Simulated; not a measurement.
# Bands by layer and vacuum level of the (211) face of bcc Li (8-atom slab), part 2 of 3

How far below the vacuum do the levels of the (211) face of bcc Li (8-atom slab) lie, and where along the normal do they sit?

DFT, PBE, plane-wave PAW, default files, scalar-relativistic (the session's first sound run).

So far, work function, upper face (eV): step 3 (relaxation) 2.99.

## (4) Bands by layer

This is the main run. States are solved along the surface zone's path and weighed by where they lie along the normal, since photoemission sees the top layers.

Contents of input.yaml:

```yaml
crystal:
  lattice:
    - [5.8195156884, 0.0, 0.0]
    - [-7.4066563307, 2.5917898158, 0.0]
    - [0.0, 0.0, 26.0286600801]
  atoms:
    - { symbol: Li, position: [0.7493595037, 0.7493595037, 0.680271613] }
    - { symbol: Li, position: [0.3283022709, 0.8283022709, 0.632977837] }
    - { symbol: Li, position: [0.1066787853, 0.1066787853, 0.5791273235] }
    - { symbol: Li, position: [0.7499999998, 0.2499999998, 0.527520927] }
    - { symbol: Li, position: [0.4166666668, 0.4166666668, 0.472479073] }
    - { symbol: Li, position: [0.0599878813, 0.5599878813, 0.4208726765] }
    - { symbol: Li, position: [0.8383643958, 0.8383643958, 0.367022163] }
    - { symbol: Li, position: [0.4173071629, 0.9173071629, 0.319728387] }
kpoints:
  mp_grid: { grid: [20, 20, 1] }
scf:
  occupations: { method: fermi_dirac, width: 0.05 }
  n_extra_bands: 8
hamiltonian:
  xc: pbe
  pseudopotentials: { kind: paw }
output:
  forces: true
  write_potential: true
  volumetric_format: []
  efg: { contact_densities: true }
  dos:
    projected: true
    de: 0.05
    e_range: [-30, 12]
    method: { smearing: { sigma: 0.15, scheme: gaussian } }
  eigenstates:
    kpoints:
      - [0.5, 0.0, 0.0]
      - [0.45833333, 0.0, 0.0]
      - [0.41666667, 0.0, 0.0]
      - [0.375, 0.0, 0.0]
      - [0.33333333, 0.0, 0.0]
      - [0.29166667, 0.0, 0.0]
      # [... 40 more points ...]
      - [0.25, -0.25, 0.0]
      - [0.375, -0.375, 0.0]
    e_range: [-8.0, 4.0]
    unfold:
      supercell_matrix: [[1, 0, 0], [0, 1, 0], [0, 0, 1]]
      layers:
        axis: 3
        edges: [0.153677, 0.389916, 0.458719, 0.541281, 0.610084, 0.846323]
```

Started as:

```sh
$ dft run input.yaml --threads 2 --pin off --max-ram 4096MiB --backend cpu --events-out ev --progress --plain --runs-dir out
```

Numbers of over 12 decimals in the logs are rounded to 6 here.

Log:

```text
[...]
Crystal: 8 atoms, lattice volume = 392.589 Å³
Basis set: ecut = 420 eV, 7661 PW (Γ), FFT grids on a1+a2, −2a1−a2, a3, exchange–correlation on 48×72×360 points (8 copies of the dense FFT grid, shifted against one another)
Bands: 20, of which v1, the nominal top of the filled ones, is band 12 counted from 1 (11 counted from 0)
Symmetry: 4 space group operations
[...]
k-points: 121 of 400
[...]
SCF iter   1: F=—  HF=-1636.530581 eV  |F-HF|=—  |Δ(HF+E_count)|=         —  Δρ=5.80e-4  dr2=2.88e-2  ethr=1.77e-3  ⟨swp⟩=10.7  Hψ=17903  notcnv=0  defer=15
[...]
SCF iter   6: F=-1636.528757 eV  HF=-1636.528757 eV  |F-HF|=1.07e-8  |Δ(HF+E_count)|=   2.56e-7  Δρ=1.05e-6  dr2=1.57e-8  ethr=4.17e-10  ⟨swp⟩=14.3  Hψ=14854  notcnv=0
SCF 1 converged in 6 iterations: F = -1636.528757 eV  dr2 = 1.57e-8
[...]
SCF converged after 6 iterations
Free energy (F): -1636.528757 eV
[...]
Internal energy: -1636.496641 eV  (E = F + TS)
E sigma→0 (E₀):  -1636.512699 eV
Entropy (-TS):   -0.032115 eV (-4.014 meV/atom)
Fermi energy:    -1.224438 eV
[...]
--- Forces (eV/Å), atoms counted from 1 ---
  atom   1  Li     0.00018872    -0.00030818    -0.00368459
  atom   2  Li     0.00086378    -0.00141055    -0.00394957
  atom   3  Li     0.00048412    -0.00079057     0.00714390
  atom   4  Li     0.01653357    -0.02699921    -0.01065183
  atom   5  Li    -0.01653357     0.02699921     0.01065183
  atom   6  Li    -0.00048412     0.00079057    -0.00714390
  atom   7  Li    -0.00086378     0.00141055     0.00394957
  atom   8  Li    -0.00018872     0.00030818     0.00368459
  max |Σ_I F_I| component: 1.73e-18 eV/Å
[...]
atom   1  Li V_zz =    +0.078773   η = 0.6467   by run symmetry: allowed
            electrostatic potential = -158.491170 V   contact ρ = 94.831236 e/Å³
  atom   2  Li V_zz =    +0.051482   η = 0.3615   by run symmetry: allowed
            electrostatic potential = -159.016164 V   contact ρ = 94.747890 e/Å³
  atom   3  Li V_zz =    -0.016627   η = 0.1243   by run symmetry: allowed
            electrostatic potential = -159.182028 V   contact ρ = 94.723154 e/Å³
  atom   4  Li V_zz =    -0.006438   η = 0.9837   by run symmetry: allowed
            electrostatic potential = -159.162477 V   contact ρ = 94.734103 e/Å³
  atom   5  Li V_zz =    -0.006438   η = 0.9837   by run symmetry: allowed
            electrostatic potential = -159.162477 V   contact ρ = 94.734103 e/Å³
  atom   6  Li V_zz =    -0.016627   η = 0.1243   by run symmetry: allowed
            electrostatic potential = -159.182028 V   contact ρ = 94.723154 e/Å³
  atom   7  Li V_zz =    +0.051482   η = 0.3615   by run symmetry: allowed
            electrostatic potential = -159.016164 V   contact ρ = 94.747890 e/Å³
  atom   8  Li V_zz =    +0.078773   η = 0.6467   by run symmetry: allowed
            electrostatic potential = -158.491170 V   contact ρ = 94.831236 e/Å³
--- Band table (eV; the first three rows and the last of 121) ---
  k-point 0: bands = [... 8 lower, -4.6192, -4.1394, -3.2713, -2.1971, -1.1807, -0.9228, -0.3537, -0.0591, ... 4 higher]
  k-point 1: bands = [... 8 lower, -4.5772, -4.0975, -3.2287, -2.1526, -1.1340, -0.9607, -0.4040, -0.0283, ... 4 higher]
  k-point 2: bands = [... 8 lower, -4.4514, -3.9716, -3.1013, -2.0197, -1.0521, -0.9939, -0.5197, 0.0472, ... 4 higher]
  k-point 120: bands = [... 8 lower, -3.4823, -3.4823, -3.0047, -3.0047, -2.1175, -2.1175, -1.0940, -1.0940, ... 4 higher]
```

Run time: 41 s. Hardware: 2 threads of Arm Neoverse V1, shared host; peak memory 1 GiB; 82 s of CPU time.

Numbers from this step:

- free energy: -1636.5288 eV
- energy at zero smearing: -1636.5127 eV
- smearing term TS: 0.03212 eV
- share of occupied states in no projected shell: 0.091 of the occupied states in the window
- DOS at the Fermi level: 3.948 states/eV/cell
- work function, upper face: 2.984 eV
- work function, lower face: 2.984 eV

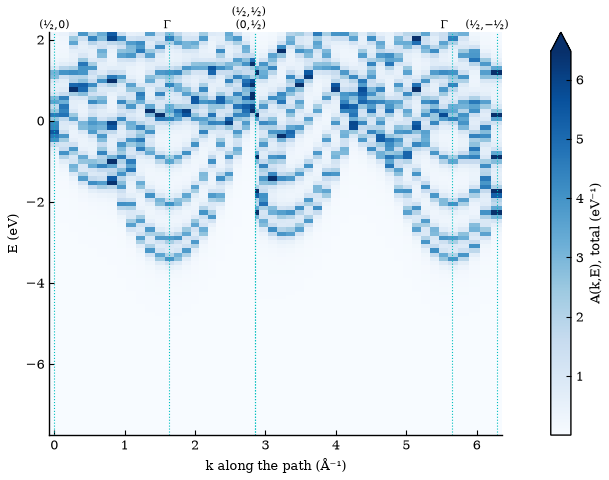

A(k,E), total over k along the path and E. Zero: Fermi level.

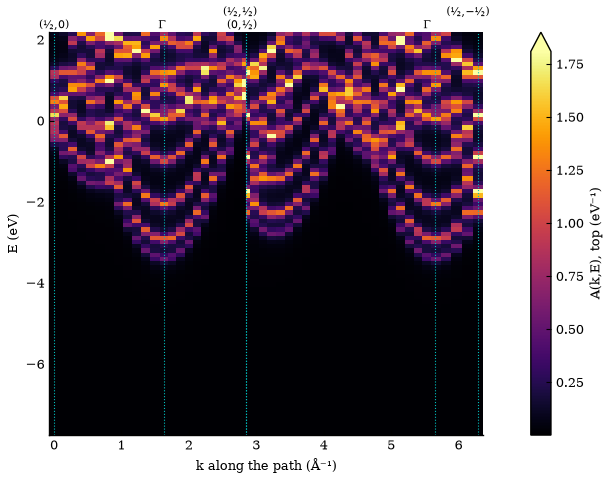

A(k,E), top over k along the path and E. Zero: Fermi level.

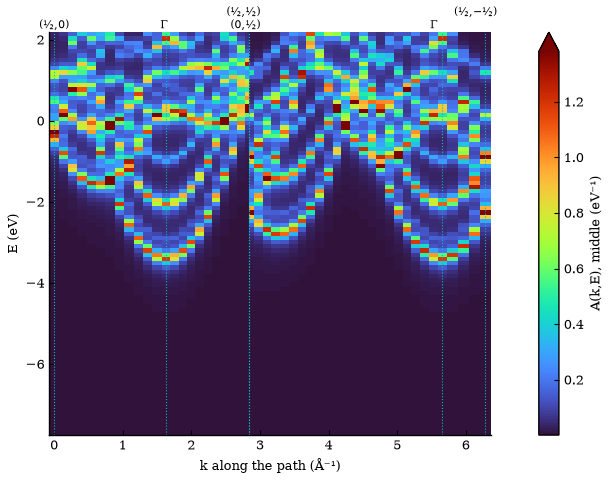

A(k,E), middle over k along the path and E. Zero: Fermi level.

Peaks of A(k,E) at the labelled points: for each region the eleven nearest the zero at most, each over 6 % of that point's highest, and the highest may be left out; weight and spread sum the levels within three half widths or 0.3 eV, so near peaks share levels. Peaks of the spectral function, the first 40 of 88 rows:

```
point  weight on  E (eV)  A (1/eV)  weight near the peak  rms spread of levels (eV)
(½,0)      total   -0.44     5.199                     2                      0.076
(½,0)      total    -0.3     5.639                     3                      0.137
(½,0)      total   -0.12     5.228                     3                      0.186
(½,0)      total    0.16     4.734                     2                      0.135
(½,0)      total     0.5     4.394                     1                          0
(½,0)      total    1.14     4.131                     1                          0
(½,0)        top   -0.44     0.788                 0.284                      0.076
(½,0)        top    -0.3     0.858                 0.478                      0.141
(½,0)        top    -0.1      1.04                 0.719                      0.183
(½,0)        top    0.16     1.719                 0.582                      0.127
(½,0)        top     0.5     1.636                  0.38                          0
(½,0)        top    1.14     1.176                 0.284                          0
(½,0)     middle   -0.42     1.223                 0.581                      0.073
(½,0)     middle    -0.3      1.75                 0.714                      0.114
(½,0)     middle    0.16      0.29                 0.169                      0.111
(½,0)     middle     0.5     0.709                 0.165                          0
(½,0)     middle    1.14     1.008                 0.248                          0
    Γ      total    -3.4     4.095                     1                          0
    Γ      total   -2.92     4.125                     1                          0
    Γ      total   -2.04      4.04                     1                          0
    Γ      total   -0.98      4.04                     1                          0
    Γ      total    0.04     4.421                     2                      0.129
    Γ      total     0.3     4.488                     2                      0.129
    Γ      total    0.88     4.386                     2                      0.147
    Γ      total    1.16     4.382                     2                      0.147
    Γ      total    2.02      4.57                     2                      0.111
    Γ        top    -3.4     0.556                  0.13                          0
    Γ        top   -2.92     1.239                 0.305                          0
    Γ        top   -2.04     1.275                 0.317                          0
    Γ        top   -0.98     1.193                 0.296                          0
    Γ        top    0.04     1.431                 0.484                      0.118
    Γ        top     0.3     0.742                 0.484                      0.118
    Γ        top    0.88     1.387                 0.662                      0.147
    Γ        top    1.16     1.484                 0.662                      0.147
    Γ        top    2.02     1.367                 0.562                       0.11
    Γ        top    2.22     1.173                 0.562                       0.11
    Γ     middle    -3.4     1.239                 0.311                          0
    Γ     middle   -2.92     0.162                 0.029                          0
    Γ     middle   -2.04     1.102                 0.276                          0
    Γ     middle   -0.98     0.322                 0.077                          0
```

* holds the states left over by the projection beside any projected weight of its own. DOS against E, zero at the Fermi level; read off at these points; values in states/eV/cell:

```
E (eV)  total  Li 2s   Li 2p*
 -4.00      0      0        0
 -3.50  0.157  0.156   4.6e-4
 -3.00   1.04   1.03  0.00705
 -2.50   1.68   1.65   0.0249
 -2.00   2.18   2.12   0.0588
 -1.50   2.59   2.46    0.130
 -1.00   2.93   2.68    0.247
 -0.82   3.40   3.07    0.331
 -0.50   3.53   2.99    0.541
  0.00   3.96   2.79     1.17
  0.38   5.13   2.64     2.49
  0.50   4.90   2.30     2.60
  1.00   4.04   1.32     2.73
  1.50   4.12   1.22     2.90
  2.00   3.05  0.761     2.29
  2.50   2.46  0.427     2.03
```

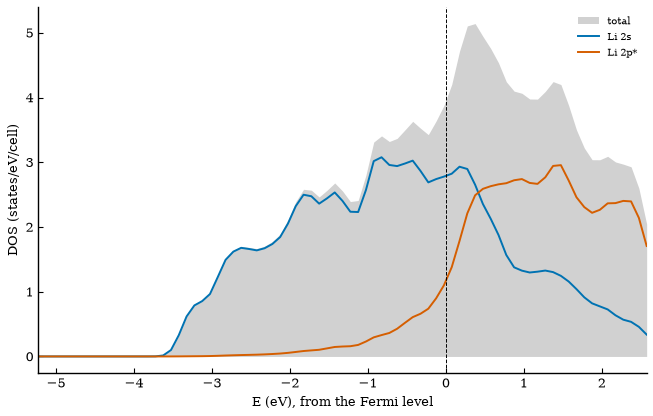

DOS, plotted against E.

This run's widths, added to any smearing of the DOS itself: Gaussian 0.35 eV, Lorentzian 0.1 eV plus 0.03 an eV of depth. Intensity against binding energy, zero at the Fermi level; values in % of the maximum within 13 eV:

```
binding energy (eV)  21.2 eV  40.8 eV  1486.7 eV  8047.8 eV
               -1.0     1.43     1.41       1.42       1.43
               -0.5     3.63     3.59       3.60       3.60
                0.0     50.6     49.9       49.5       49.5
                0.5     99.2     99.1       98.8       98.7
                1.0     90.4     90.0       91.3       91.3
                1.5     81.2     80.5       82.6       82.7
                2.0     70.0     69.0       71.6       71.7
                2.5     54.2     52.7       55.7       55.8
                3.0     35.6     33.9       36.8       36.9
                3.5     11.1     10.4       11.5       11.5
                4.0     2.04     1.96       2.10       2.11
                4.5    0.994    0.962       1.02       1.02
                5.0    0.633    0.615      0.648      0.649
```

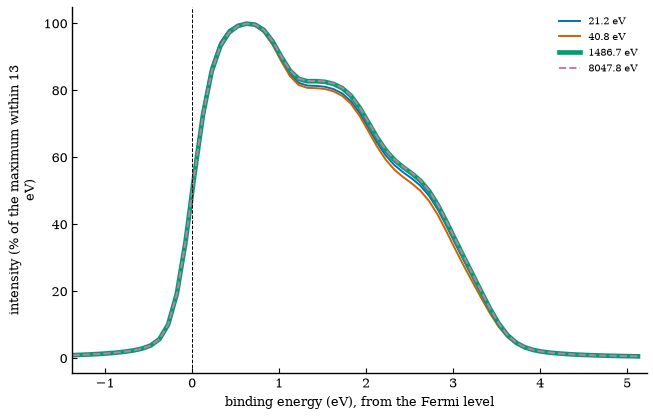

Intensity, plotted against binding energy.

Maxima picked by a test of local sharpness, so broad peaks and shoulders can be missing; peaks within 0.45 eV of a curve's cut are left out. Valence peaks, by row:

```
photon energy (eV)  binding energy (eV)  height (% of the maximum within 13 eV)  main shell  its share (%)
              21.2                  0.6                                     100       Li 2s          97.58
              40.8                  0.6                                     100       Li 2s           98.8
              1487                 0.65                                     100       Li 2s          99.96
              8048                 0.65                                     100       Li 2s          99.99
```

The planar mean, electrostatic potential oscillates, so the rows of the table below give means over windows of 1.3 Å about each position, cut where the curve ends. Its maxima inside the range that stand out by 2 % of the span (Å: eV): 9.0: -0.650, 10.3: 0.287, 11.6: 0.0103, 13.0: 0.381, 14.5: 0.0103, 15.8: 0.287, 17.1: -0.650. Its minima: 8.4: -1.82, 9.5: -1.58, 11.0: -1.43, 12.3: -1.42, 13.7: -1.42, 15.0: -1.43, 16.5: -1.58, 17.6: -1.82.

From the Fermi level. The planar mean, electrostatic potential by z; means over each step:

```
z (Å)  planar mean, electrostatic potential (eV)
 0.65                                       2.98
 1.95                                       2.98
 3.25                                       2.98
 4.55                                       2.98
 5.85                                       2.88
 7.15                                       1.91
 8.45                                      -1.10
 9.75                                     -0.797
11.05                                     -0.734
12.35                                     -0.692
13.65                                     -0.684
14.95                                     -0.735
16.25                                     -0.778
17.55                                      -1.12
18.85                                       1.85
20.15                                       2.87
21.45                                       2.98
22.75                                       2.98
24.05                                       2.98
25.35                                       2.98
```

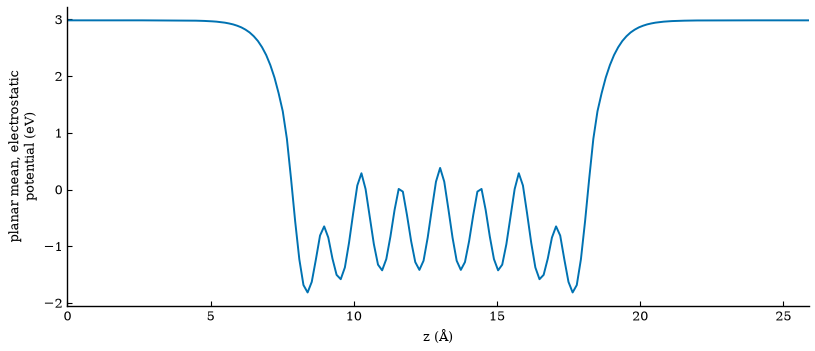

Planar mean, electrostatic potential, plotted against z.

Recipe: projected DOS times atomic cross section and asymmetry factor (unpolarised light, 54.7° from the beam), occupied states only, Fermi edge at 20 K, a Lorentzian width of 0.1 eV growing by 0.03 eV per eV of binding energy, and a resolution of 0.35 eV. Each atom is damped by exp[−depth/(λ cos θ)], θ = 0° from the normal, λ from the universal curve. Curves are cut 10 eV under the photon energy, above any shell that the free atom's threshold puts out of reach, or at the lower edge of the window: 5.2 eV at 21.2 eV, 5.2 eV at 40.8 eV, 5.2 eV at 1486.7 eV and 5.2 eV at 8047.8 eV. A star in tables and legends marks shells that hold the states left over by the projection (9.1 % of the filled ones), a stand-in for orbitals that the files don't project on. Matrix elements of the solid and inelastic losses aren't modelled, nor non-dipole terms, which matter above 3 keV.

Share of each shell in the spectrum's area (%), by photon energy:

```
 shell  21.2 eV  40.8 eV  1486.7 eV  8047.8 eV
 Li 2s     98.4     99.2      100.0      100.0
Li 2p*      1.6      0.8        0.0        0.0
```

Cross sections used, in Mb an electron:

```
 shell  21.2 eV  40.8 eV  1486.7 eV  8047.8 eV
 Li 2s     0.47     0.14     1.1e-5     4.6e-8
Li 2p*    0.075    0.011     3.3e-8    2.3e-11
```

Regions along c: top from 15.9 to 22.0 Å, middle from 11.9 to 14.1 Å.

States with weight above 0.08 nearest the zero at (½,0) of the zone, within the window kept, -3.4 to 2.2 eV (levels that the program groups as degenerate share a row):

```
E (eV)  weight, total  weight, top  weight, middle
 -0.45           1.00         0.15            0.21
 -0.29           1.00         0.14            0.37
 -0.11           1.00         0.19            0.13
  0.16           1.00         0.39            0.04
  0.50           1.00         0.38            0.17
  1.14           1.00         0.28            0.25
```

States with weight above 0.08 nearest the zero at Γ of the zone, within the window kept, -3.4 to 2.2 eV (levels that the program groups as degenerate share a row):

```
E (eV)  weight, total  weight, top  weight, middle
 -3.40           1.00         0.13            0.31
 -2.92           1.00         0.30            0.03
 -2.05           1.00         0.32            0.28
 -0.97           1.00         0.30            0.08
  0.04           1.00         0.34            0.14
  0.30           1.00         0.14            0.29
  0.87           1.00         0.32            0.03
  1.17           1.00         0.34            0.11
  2.01           1.00         0.31            0.30
```

States with weight above 0.08 nearest the zero at (0,½) of the zone, within the window kept, -3.4 to 2.2 eV (levels that the program groups as degenerate share a row):

```
E (eV)  weight, total  weight, top  weight, middle
  0.29           2.00         0.27            0.61
  0.61           2.00         0.58            0.25
  0.92           2.00         0.64            0.23
  1.44           2.00         0.40            0.38
```

States with weight above 0.08 nearest the zero at (½,½) of the zone, within the window kept, -3.4 to 2.2 eV (levels that the program groups as degenerate share a row):

```
E (eV)  weight, total  weight, top  weight, middle
 -2.26           2.00         0.28            0.60
 -1.78           2.00         0.59            0.07
 -0.89           2.00         0.57            0.62
  0.13           2.00         0.58            0.18
  1.20           2.00         0.84            0.12
```

The largest force component on a free atom is 0.007 eV/Å, so the atoms are at rest for these settings too. At the Fermi level the DOS is 3.95 states/eV a cell.

(Part 2 of 3 ends here.)

[Logs are printed without paths, hosts, clocks, repeated set-up lines and the standing remarks that a program may print on its own settings, such as how far it seeks lower states.]

[Hosts, paths, dates, database ids (printed as entryN), source tags and the programs' standing remarks are cut or masked in the printed files.]

[Maps of the electrostatic potential energy from the program leave out the sawtooth potential of an applied field or a dipole correction, so their vacuum need not be flat; work functions include it.]
